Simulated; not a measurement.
# MoH+ (quintet): trial inputs and their diagnosis at distance Mo1–H2 = 1.324 Å

2 inputs are run for MoH+ (quintet) as typed; the log has to tell whether the result can be used and what must change.

Method: the settings change from run to run; program: unnamed code, Gaussian basis.

29 further runs of the same task are left out: 18 for a known fault of the program, 11 that didn't finish.

### Step 1. What is computed

The geometry derives from a PBE0/def2-TZVP stationary point (not a proven minimum). One bond is set to the value named and the two fragments are kept rigid. No spin-orbit coupling is included. Elements past krypton take def2 core potentials.

2 atoms, charge 1, spin multiplicity 5.

Atoms are counted from 1 here; the program's logs count them from 0.

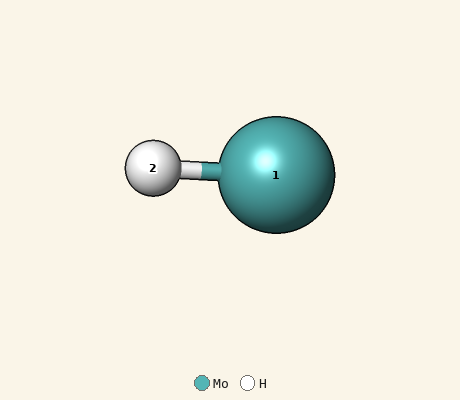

The structure; molybdenum teal, hydrogen white; atoms are numbered from 1 in the order of the file.

Coordinates:

```xyz
2

Mo    0.0000    0.0000    0.0000
H     0.0000    0.0000    1.3240
```

### Step 2. Attempt 1

The input, in.yaml:

```yaml
crystal:
  periodic: [false, false, false]
  atoms:
    - {symbol: Mo, position_ang: [0.000000, 0.000000, 0.000000]}
    - {symbol: H, position_ang: [0.000000, 0.000000, 1.324000]}
basis:
  gaussian: {orbitals: def2-TZVP}
total_charge: 1
correlation: {method: fic_mrcisd_q, electrons: all, active_space: {window: {electrons: 6, orbitals: 6}}}
magnetization: {spin_polarized: true, initial_magnetization: 4}
```

Run with:

```
dft run in.yaml --threads 1 --pin off --events-out ev --progress --plain --max-ram 2393MiB
```

Output:

```text
Error: invalid value for `correlation.active_space`: it starts from restricted Hartree–Fock orbitals; set hamiltonian.xc: hf without magnetization.spin_polarized
```

Run time: 0.03 s. Hardware: 1 thread of Arm Neoverse V1, shared host.

What is wrong: The run was refused. An active space is asked on unrestricted orbitals. To mend it, drop spin_polarized: true.

### Step 3. Attempt 2

The input, in.yaml:

```yaml
crystal:
  periodic: [false, false, false]
  atoms:
    - {symbol: Mo, position_ang: [0.000000, 0.000000, 0.000000]}
    - {symbol: H, position_ang: [0.000000, 0.000000, 1.324000]}
basis:
  gaussian: {orbitals: def2-SVP}
total_charge: 1
magnetization: {spin_polarized: false, initial_magnetization: 4}
correlation: {method: sc_nevpt2, electrons: outside_noble_gas, active_space: {window: {electrons: 6, orbitals: 6}, states: [{multiplicity: 5, irrep: 12, weights: [1]}]}}
scf: {lower_state_search: off}
```

Launched as before.

Output:

```text
Functional definition: HF
  name "HF"
  cite "Fock, Z. Phys. 61, 126 (1930) doi:10.1007/BF01340294"
  parent pbe
  exchange = exact_x
  correlation = 0
these checks for a lower state are left out or cut short: stability, starts, cluster_reference, orbital_swaps, neighbouring_geometries, increment
611 factors; integrals over basis functions are off by at most 1.4e-7 eV
mean field evaluation 1: about -1842.2650 eV, gradient 1.7e1 eV
mean field evaluation 2: about -1842.2705 eV, gradient 1.7e1 eV
mean field evaluation 4: about -1843.0663 eV, gradient 1.4e0 eV
mean field evaluation 8: about -1843.0805 eV, gradient 6.1e-4 eV
mean field -1843.08054471 eV, -67.7319607331 hartree, gradient 2.0e-6 eV, S^2 6.000000; 0 other end points of the search recorded, 0 dependent functions left out
reference -1843.08054471 eV, -67.7319607331 hartree; 9, 5 occupied and 27, 31 virtual orbitals, 611 factors
Error: the irrep 12 is not accepted for these orbitals, which take A1, B1, B2, A2, or 1 to 4
```

Run time: 0.36 s. Hardware: 1 thread of Arm Neoverse V1, shared host.

Diagnosis: The run stopped with an error. The symmetry label isn't in the molecule's group. Cure: name an irrep that the log lists.

### Step 4. Summary

```csv
attempt,level,ended,cause,time
1,"MRCISD+Q(6,6)/def2-TZVP",refused,an active space is asked on unrestricted orbitals,0.03 s
2,"NEVPT2(6,6)/def2-SVP",stopped by an error,the symmetry label isn't in the molecule's group,0.36 s
```

1 refused, 1 stopped by an error.
